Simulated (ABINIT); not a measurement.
# Bands of GaN along high-symmetry lines

GaN, hexagonal, space group P6₃mc (No. 186), with a = 3.190 Å and c = 5.189 Å. The plot shows bands calculated in ABINIT with the PBE functional (a plane-wave cutoff of 1225 eV). Dots are the computed points. Zero is the top of the valence band.

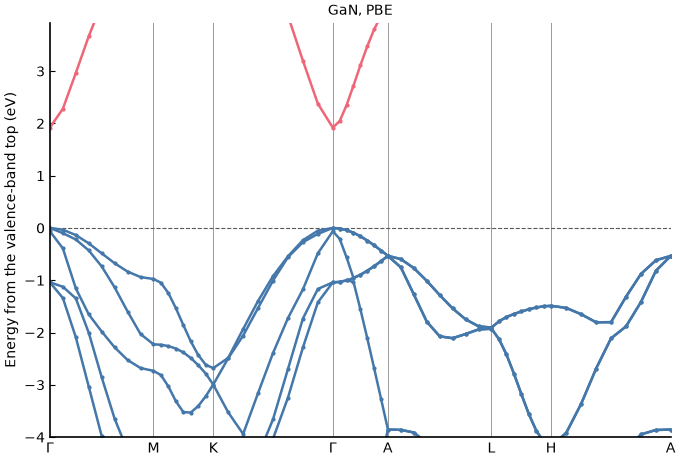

Both band edges lie at Γ on this path. The smallest gap on the path, 1.92 eV, is a vertical one to within 0.01 eV. Gaps from PBE tend to fall short of measured ones, often by a third or more.

Measured cost of this study's runs, whether or not they are used above (ABINIT, PBE, GaN, 4 atoms, cutoff 45 Ha), all on 8 MPI ranks of Arm Neoverse V1, shared host:

| run | k-mesh | wall time |
| --- | --- | --- |
| SCF | 6×6×4 | 23 s |
| bands | – | 30 s |

Each time is that of one step. Some steps read the files of earlier runs, which need not all be listed here.
